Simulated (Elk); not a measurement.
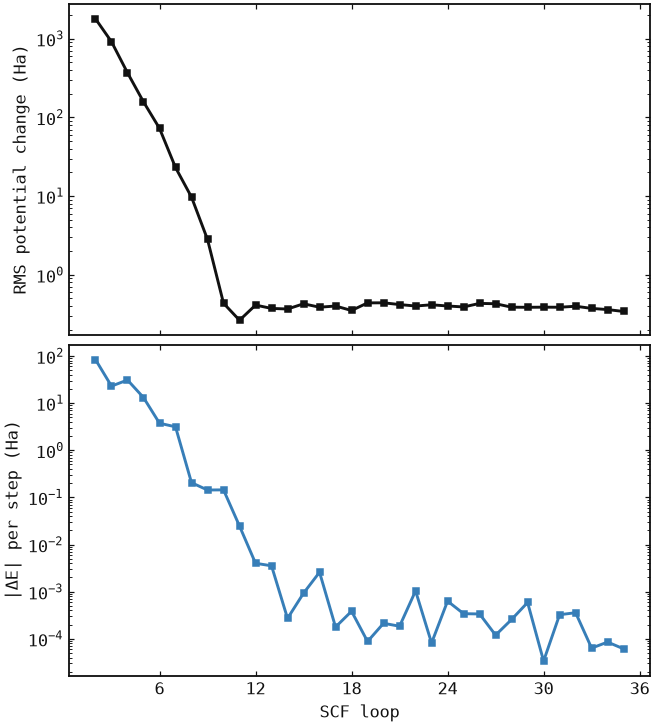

The plot shows the SCF loops of a calculation: RMS potential change, step-to-step change of the total energy. The target for the potential change is 10⁻⁶ Ha, and the program also tests an averaged energy change.

System: Cl (Cmce, 4 atoms in the cell).
Method: Elk, DFT, TB-mBJ exchange potential with LDA correlation, all-electron APW+lo, Dirac cores, scalar-relativistic bands; R·Gmax 8, smearing of 0.027 eV, 8×8×4 k-mesh.

### How did this run end?

It did not finish: the time limit cut it off after 35 loops. The potential change stalls around 0.4 from about step 10 on.

The Elk run behind this (4 atoms in its input) was stopped at its time limit after 23 min of wall time on one thread (processor not recorded).
